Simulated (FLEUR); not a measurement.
**Collinear magnetic orders of Fe3Ge with FLEUR**

Does Fe3Ge prefer parallel or opposed moments?

Method: PBE; all-electron FLAPW, Dirac cores, scalar-relativistic bands, in FLEUR MaX-R8.1.

### 1. The starting structure

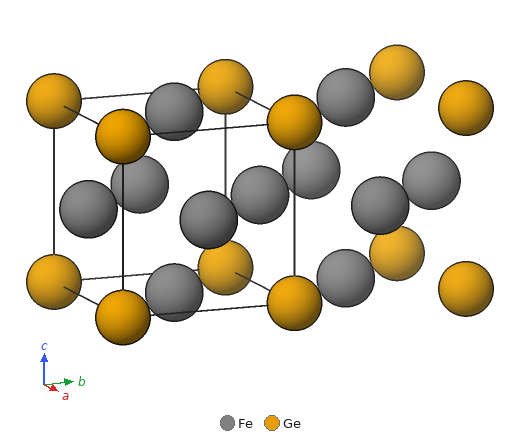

Start, viewed slightly off an axis; iron grey, germanium orange. 1×2×1 cells are drawn. Some periodic images of atoms are drawn too.

The cell comes from a database of computed structures and need not be the stable phase.

### 2. Run 1 (ferro +++)

The parallel start is the test of whether parallel moments hold.

inpgen writes inp.xml from crystal.txt; cutoffs, mixing, functional, smearing and local orbitals are then set in the file. The k list default-1 (kpts.xml, not shown) is a Γ-centred 8×8×8 mesh; where the ranks do not divide the number of points, some are split in two of half the weight.

Contents of inp.xml:

```
<?xml version="1.0" encoding="UTF-8" standalone="no"?>
<fleurInput fleurInputVersion="0.39">
   <comment>
      Fe3Ge
   </comment>
   <calculationSetup>
      <cutoffs Kmax="3.6" Gmax="10.8" GmaxXC="10.8" numbands="0"/>
      <scfLoop itmax="90" minDistance="0.00002" maxIterBroyd="15" imix="Anderson" alpha="0.05" precondParam="0.0" spinf="2.0" sdNocoIR="T"/>
      <coreElectrons ctail="T" frcor="F" kcrel="0" coretail_lmax="0"/>
      <xcFunctional name="pbe" relativisticCorrections="F"/>
      <magnetism jspins="2"/>
      <soc l_soc="F" theta="0.0" phi="0.0" spav="F"/>
      <expertModes spex="0" secvar="F"/>
      <geometryOptimization l_f="F" forcealpha="1.0" forcemix="BFGS" epsdisp="0.00001" epsforce="0.00001"/>
      <ldaU l_linMix="F" mixParam="0.05" spinf="1.0"/>
   </calculationSetup>
   <cell>
      <bzIntegration valenceElectrons="62.0" mode="hist" fermiSmearingEnergy="0.00183747">
         <kPointListSelection listName="default-1"/>
         <xi:include xmlns:xi="http://www.w3.org/2001/XInclude" href="kpts.xml"> </xi:include>
      </bzIntegration>
      <xi:include xmlns:xi="http://www.w3.org/2001/XInclude" href="sym.xml"> </xi:include>
      <bulkLattice scale="1.0">
         <bravaisMatrix>
            <row-1>    6.9173434617558840     0.0000000000000000     0.0000000000000000</row-1>
            <row-2>    0.0000000000000000     6.9173434617558840     0.0000000000000000</row-2>
            <row-3>    0.0000000000000000     0.0000000000000000     6.9173434617558840</row-3>
         </bravaisMatrix>
      </bulkLattice>
   </cell>
   <atomSpecies>
      <species name="Iron (Fe) 2.800" element="Fe" atomicNumber="26">
         <mtSphere radius="2.38" gridPoints="787" logIncrement="0.016"/>
         <atomicCutoffs lmax="8" lnonsphr="6"/>
         <electronConfig flipSpins="F">
            <coreConfig>(1s1/2) (2s1/2) (2p1/2) (2p3/2)</coreConfig>
            <valenceConfig>(3s1/2) (3p1/2) (3p3/2) (4s1/2) (3d3/2) (3d5/2)</valenceConfig>
            <stateOccupation state="(3d3/2)" spinUp="1.4" spinDown="1.0"/>
            <stateOccupation state="(3d5/2)" spinUp="3.0" spinDown="0.6"/>
         </electronConfig>
         <energyParameters s="4" p="4" d="3" f="4"/>
         <lo type="SCLO" l="0" n="3" eDeriv="0"/>
         <lo type="SCLO" l="1" n="3" eDeriv="0"/>
      </species>
      <species name="Germanium (Ge)" element="Ge" atomicNumber="32">
         <mtSphere radius="2.38" gridPoints="787" logIncrement="0.016"/>
         <atomicCutoffs lmax="8" lnonsphr="6"/>
         <electronConfig flipSpins="F">
            <coreConfig>(1s1/2) (2s1/2) (2p1/2) (2p3/2) (3s1/2) (3p1/2) (3p3/2)</coreConfig>
            <valenceConfig>(4s1/2) (3d3/2) (3d5/2) (4p1/2) (4p3/2)</valenceConfig>
            <stateOccupation state="(4p1/2)" spinUp="0.333333" spinDown="0.333333"/>
            <stateOccupation state="(4p3/2)" spinUp="0.666667" spinDown="0.666667"/>
         </electronConfig>
         <energyParameters s="4" p="4" d="3" f="4"/>
      </species>
   </atomSpecies>
   <atomGroups>
      <atomGroup species="Iron (Fe) 2.800">
         <relPos label="                   1">.0000000000 1.000/2.000 1.000/2.000</relPos>
         <relPos label="                   2">1.000/2.000 1.000/2.000 .0000000000</relPos>
         <relPos label="                   3">1.000/2.000 .0000000000 1.000/2.000</relPos>
         <force calculate="T" relaxXYZ="TTT"/>
      </atomGroup>
      <atomGroup species="Germanium (Ge)">
         <relPos label="                   4">.0000000000 .0000000000 .0000000000</relPos>
         <force calculate="T" relaxXYZ="TTT"/>
      </atomGroup>
   </atomGroups>
   <output dos="F" band="F" slice="F">
      <bandDOS minEnergy="-.5*Htr" maxEnergy="0.5*Htr" sigma="0.015" storeEVData="T"/>
      <plotting iplot="0" polar="F">
         <plot TwoD="T" vec1="  1.0  0.0  0.0" vec2="  0.0  1.0  0.0" vec3="  0.0  0.0  1.0" zero="  0.0  0.0  0.0" file="plot"/>
      </plotting>
      <moessbauerParams electricFieldGradient="F" isomerShift="F" coreHyperfine="F" valenceHyperfine="F"/>
   </output>
</fleurInput>
```

Contents of crystal.txt:

```
Fe3Ge
&input film=F cartesian=F /
3.66050052000  0.00000000000  0.00000000000
0.00000000000  3.66050052000  0.00000000000
0.00000000000  0.00000000000  3.66050052000
1.8897261246
1.0 1.0 1.0

4
26 0.00000000000  0.50000000000  0.50000000000 : 2.800
26 0.50000000000  0.50000000000  0.00000000000 : 2.800
26 0.50000000000  0.00000000000  0.50000000000 : 2.800
32 0.00000000000  0.00000000000  0.00000000000

&kpt div1=8 div2=8 div3=8 gamma=T /
```

The run is started by

```
OMP_NUM_THREADS=1 inpgen -f crystal.txt > inpgen.log  # inp.xml is then edited as shown
OMP_NUM_THREADS=1 mpirun -n 4 fleur_MPI > fleur.log
```

What it wrote:

```text
Welcome to FLEUR        (www.flapw.de)
      MaX-Release 8.1          (www.max-centre.eu)

 ========== k-point set info ==========
 Selected k-point list: default-1
 k-point list type: mesh
 0 x 0 x 0
 Number of k points: 36

 ------------Calculation Setup---------------------------
 Number of MPI-tasks      :            4
 Number of PE/node        :            4
 Number of OMP-threads    :            1
 k-points in parallel     :            4
 pe's per k-point         :            1
 No of k-point loops      :            9
 Eigenvalue solver        :       lapack
 Number of basis functions:          304
 Approximate size of matrices (H+S) per k-point:         0.001 GB
 --------------------------------------------------------
 Iteration:     1   Distance:      11.83882571 me/bohr^3
 Iteration:     2   Distance:      11.31961094 me/bohr^3
 Iteration:     3   Distance:       7.11660825 me/bohr^3
 Iteration:     4   Distance:       4.30441898 me/bohr^3
 Iteration:     5   Distance:       3.85585661 me/bohr^3
 Iteration:     6   Distance:       1.35723287 me/bohr^3
 Iteration:     7   Distance:       1.07201787 me/bohr^3
 Iteration:     8   Distance:       0.76242495 me/bohr^3
 Iteration:     9   Distance:       0.47786136 me/bohr^3
 Iteration:    10   Distance:       0.23479441 me/bohr^3
 Iteration:    11   Distance:       0.22745100 me/bohr^3
 Iteration:    12   Distance:       0.05546017 me/bohr^3
 Iteration:    13   Distance:       0.03355466 me/bohr^3
 Iteration:    14   Distance:       0.02274653 me/bohr^3
 Iteration:    15   Distance:       0.00574046 me/bohr^3
 Iteration:    16   Distance:       0.00558387 me/bohr^3
 Iteration:    17   Distance:       0.00447424 me/bohr^3
 Iteration:    18   Distance:       0.00144996 me/bohr^3
 Iteration:    19   Distance:       0.00058240 me/bohr^3
 Iteration:    20   Distance:       0.00015924 me/bohr^3
 Iteration:    21   Distance:       0.00016498 me/bohr^3
 Iteration:    22   Distance:       0.00004521 me/bohr^3
 Iteration:    23   Distance:       0.00001825 me/bohr^3

 ********************************************************************
 Run finished successfully
 Stop message:
   all done
 ********************************************************************

--- out.xml (last complete iteration) ---
<iteration numberForCurrentRun="   23" overallNumber="   23">
         <energyParameters units="Htr">
            <atomicEP atomType="1" spin="1" branch="4s" branchLowest="-2.86" branchHighest="1.69" value="0.2187038787"/>
            <atomicEP atomType="1" spin="1" branch="4p" branchLowest="-1.60" branchHighest="2.24" value="0.3517869795"/>
            <atomicEP atomType="1" spin="1" branch="3d" branchLowest="-9.99" branchHighest="0.40" value="0.2888242976"/>
            <atomicEP atomType="1" spin="1" branch="4f" branchLowest="-9.99" branchHighest="3.34" value="0.6652215857"/>
            <loAtomicEP atomType="1" spin="1" branch="3s" branchLowest="-29.50" branchHighest="-2.86" value="-2.8640530199"/>
            <loAtomicEP atomType="1" spin="1" branch="3p" branchLowest="-25.04" branchHighest="-1.60" value="-1.6172566678"/>
            <atomicEP atomType="2" spin="1" branch="4s" branchLowest="-5.65" branchHighest="0.78" value="0.0228779405"/>
            <atomicEP atomType="2" spin="1" branch="4p" branchLowest="-3.71" branchHighest="1.41" value="0.2509972419"/>
            <atomicEP atomType="2" spin="1" branch="3d" branchLowest="-9.99" branchHighest="-0.52" value="-0.5332359677"/>
            <atomicEP atomType="2" spin="1" branch="4f" branchLowest="-9.99" branchHighest="3.25" value="0.6205602682"/>
            <atomicEP atomType="1" spin="2" branch="4s" branchLowest="-2.76" branchHighest="1.76" value="0.2183004606"/>
            <atomicEP atomType="1" spin="2" branch="4p" branchLowest="-1.51" branchHighest="2.31" value="0.3451822230"/>
            <atomicEP atomType="1" spin="2" branch="3d" branchLowest="-9.99" branchHighest="0.50" value="0.3546223435"/>
            <atomicEP atomType="1" spin="2" branch="4f" branchLowest="-9.99" branchHighest="3.40" value="0.6538729411"/>
            <loAtomicEP atomType="1" spin="2" branch="3s" branchLowest="-29.46" branchHighest="-2.76" value="-2.7684507782"/>
            <loAtomicEP atomType="1" spin="2" branch="3p" branchLowest="-25.01" branchHighest="-1.51" value="-1.5239957364"/>
            <atomicEP atomType="2" spin="2" branch="4s" branchLowest="-5.65" branchHighest="0.78" value="0.0071959811"/>
            <atomicEP atomType="2" spin="2" branch="4p" branchLowest="-3.71" branchHighest="1.40" value="0.2316358201"/>
            <atomicEP atomType="2" spin="2" branch="3d" branchLowest="-9.99" branchHighest="-0.53" value="-0.5342354110"/>
            <atomicEP atomType="2" spin="2" branch="4f" branchLowest="-9.99" branchHighest="3.24" value="0.5990722329"/>
         </energyParameters>
         <bandgap value="0.0202351452" units="eV"/>
         <sumValenceSingleParticleEnergies value="-43.1862575512" units="Htr"/>
         <FermiEnergy value="0.3862947468" units="Htr"/>
         <valenceDensity>
            <mtCharges spin="1">
               <mtCharge atomType="1" total="8.7059878" s="1.2011149" p="3.2158375" d="4.2692005" f="0.0154341"/>
               <mtCharge atomType="2" total="6.2594295" s="0.5727664" p="0.6338484" d="5.0265881" f="0.0201200"/>
            </mtCharges>
            <mtCharges spin="2">
               <mtCharge atomType="1" total="6.4356561" s="1.1969774" p="3.2237726" d="1.9977531" f="0.0142703"/>
               <mtCharge atomType="2" total="6.4031255" s="0.5712399" p="0.7944704" d="5.0180013" f="0.0155690"/>
            </mtCharges>
            <spinDependentCharge spin="1" total="34.2835444" interstitial="1.9061516" mtSpheres="32.3773928"/>
            <spinDependentCharge spin="2" total="27.7164556" interstitial="2.0063617" mtSpheres="25.7100939"/>
            <totalCharge value="62.0000000001"/>
         </valenceDensity>
         <coreStates atomType="     1" atomicNumber=" 26" spin="1" kinEnergy="    574.6578878702" eigValSum="   -361.1419572122" lostElectrons=" 0.000000">
            <state n="1" l="0" j="0.5" energy="-256.5178796123" weight="1.0000000000"/>
            <state n="2" l="0" j="0.5" energy="-29.5008373747" weight="1.0000000000"/>
            <state n="2" l="1" j="0.5" energy="-25.3465830923" weight="1.0000000000"/>
            <state n="2" l="1" j="1.5" energy="-24.8883285664" weight="2.0000000000"/>
         </coreStates>
         <coreStates atomType="     1" atomicNumber=" 26" spin="2" kinEnergy="    575.0901050687" eigValSum="   -361.0043853086" lostElectrons=" 0.000000">
            <state n="1" l="0" j="0.5" energy="-256.5181390686" weight="1.0000000000"/>
            <state n="2" l="0" j="0.5" energy="-29.4586878575" weight="1.0000000000"/>
            <state n="2" l="1" j="0.5" energy="-25.3153061050" weight="1.0000000000"/>
            <state n="2" l="1" j="1.5" energy="-24.8561261387" weight="2.0000000000"/>
         </coreStates>
         <coreStates atomType="     2" atomicNumber=" 32" spin="1" kinEnergy="    993.1517910339" eigValSum="   -599.3294442186" lostElectrons=" 0.000189">
            <state n="1" l="0" j="0.5" energy="-402.1592621767" weight="1.0000000000"/>
            <state n="2" l="0" j="0.5" energy="-49.8576761588" weight="1.0000000000"/>
            <state n="2" l="1" j="0.5" energy="-44.2868845134" weight="1.0000000000"/>
            <state n="2" l="1" j="1.5" energy="-43.1156062408" weight="2.0000000000"/>
            <state n="3" l="0" j="0.5" energy="-5.6544874944" weight="1.0000000000"/>
            <state n="3" l="1" j="0.5" energy="-3.8181010991" weight="1.0000000000"/>
            <state n="3" l="1" j="1.5" energy="-3.6609101473" weight="2.0000000000"/>
         </coreStates>
         <coreStates atomType="     2" atomicNumber=" 32" spin="2" kinEnergy="    993.1494701712" eigValSum="   -599.3320402777" lostElectrons=" 0.000192">
            <state n="1" l="0" j="0.5" energy="-402.1596429548" weight="1.0000000000"/>
            <state n="2" l="0" j="0.5" energy="-49.8577014531" weight="1.0000000000"/>
            <state n="2" l="1" j="0.5" energy="-44.2871321061" weight="1.0000000000"/>
            <state n="2" l="1" j="1.5" energy="-43.1158391437" weight="2.0000000000"/>
            <state n="3" l="0" j="0.5" energy="-5.6547956387" weight="1.0000000000"/>
            <state n="3" l="1" j="0.5" energy="-3.8184836942" weight="1.0000000000"/>
            <state n="3" l="1" j="1.5" energy="-3.6613030716" weight="2.0000000000"/>
         </coreStates>
         <allElectronCharges>
            <spinDependentCharge spin="1" total="58.2835444" interstitial="1.9063251" mtSpheres="56.3772193"/>
            <spinDependentCharge spin="2" total="51.7164556" interstitial="2.0065378" mtSpheres="49.7099178"/>
            <totalCharge value="109.9999999878"/>
         </allElectronCharges>
         <magneticMomentsInMTSpheres units="muBohr">
            <globalMagMoment atomType="1" vec="0.00000   0.00000   2.27033"/>
            <localMagMoment atomType="1" vec="0.00000   0.00000   2.27033"/>
            <globalMagMoment atomType="2" vec="0.00000   0.00000  -0.14369"/>
            <localMagMoment atomType="2" vec="0.00000   0.00000  -0.14369"/>
         </magneticMomentsInMTSpheres>
         <moessbauerParams unitsHFF="kG" unitsIS="e/bohr^3" unitsEFG="Htr/bohr^2">
         </moessbauerParams>
         <totalEnergy value="    -5917.5009293838" units="Htr">
            <sumOfEigenvalues value="    -3408.2867696096">
               <coreElectrons value="-3365.1005120584"/>
               <valenceElectrons value="-43.1862575512"/>
            </sumOfEigenvalues>
            <densityCoulombPotentialIntegral value="-9100.6827997706"/>
            <densityEffectivePotentialIntegral value="-9422.4335049134"/>
            <chargeDenXCDenIntegral value="-247.7060835484"/>
            <FockExchangeEnergyValence value="0.0000000000"/>
            <FockExchangeEnergyCore value="0.0000000000"/>
            <atomTypeDependentContributions atomType="1">
               <electronNucleiInteractionDifferentMTs value="4564.7880944766"/>
               <MadelungTerm value="-27.6139186119"/>
            </atomTypeDependentContributions>
            <atomTypeDependentContributions atomType="2">
               <electronNucleiInteractionDifferentMTs value="2527.3842970133"/>
               <MadelungTerm value="-13.8138711522"/>
            </atomTypeDependentContributions>
            <tkbTimesEntropy value="0.0007819034"/>
            <freeEnergy value="-5917.5017112872"/>
            <extrapolationTo0K value="-5917.5013203355"/>
         </totalEnergy>
         <densityConvergence units="me/bohr^3">
            <chargeDensity spin="1" distance="0.0000059840"/>
            <chargeDensity spin="2" distance="0.0000157845"/>
            <overallChargeDensity distance="0.0000153911"/>
            <spinDensity distance="0.0000182492"/>
         </densityConvergence>
      </iteration>
```

The job ended after 31 s (4 MPI ranks of Intel Xeon Platinum 8375C at 2.90GHz (Ice Lake), shared host; peak memory 0.25 GiB).

Spin moment in the muffin-tin sphere by atom:

```
atom  spin moment in the muffin-tin sphere (μB)
 Fe1                                       2.27
 Fe2                                       2.27
 Fe3                                       2.27
 Ge4                                      -0.14
```

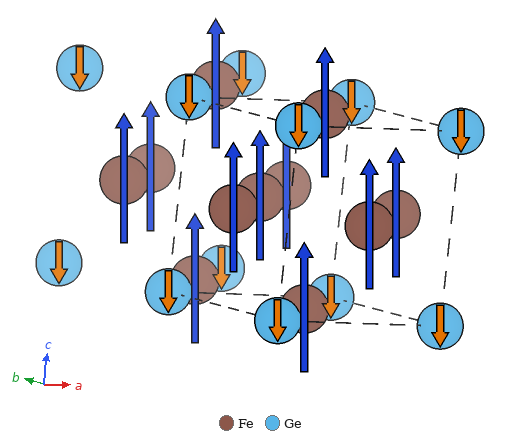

Spin moment in the muffin-tin sphere as arrows, the longest 2.27 μB. Up and down stand for the sign. Arrows give size and sign along the axis of quantisation, drawn up and down the page. Each arrow also spans its atom, so small moments look longer than they are. The two directions have two colours. 1×2×1 cells are drawn. Some periodic images of atoms are drawn too.

This step gave:

| Property | Result |
| --- | --- |
| free energy | -161023.4247 eV |
| program's band gap on this mesh (in a metal only a level spacing) | 0.02024 eV |
| magnetization | 6.567 μB |
| final state | ferromagnetic, with opposed induced moments |

After 23 cycles the largest moment stands at 2.27 μB.

(Part 1 of 3 ends here.)

[Logs and program files are shortened in this print: banners, set-up blocks, solver, clock and traceback lines can be left out without a mark of their own.]

[Logs are printed without paths, hosts, clocks, repeated set-up lines and the standing remarks that a program may print on its own settings, such as how far it seeks lower states.]

[Hosts, paths, dates, database ids (printed as entryN), source tags and the programs' standing remarks are cut or masked in the printed files.]

[Where a cell is said to come from a database of computed structures, the database is the Materials Project.]
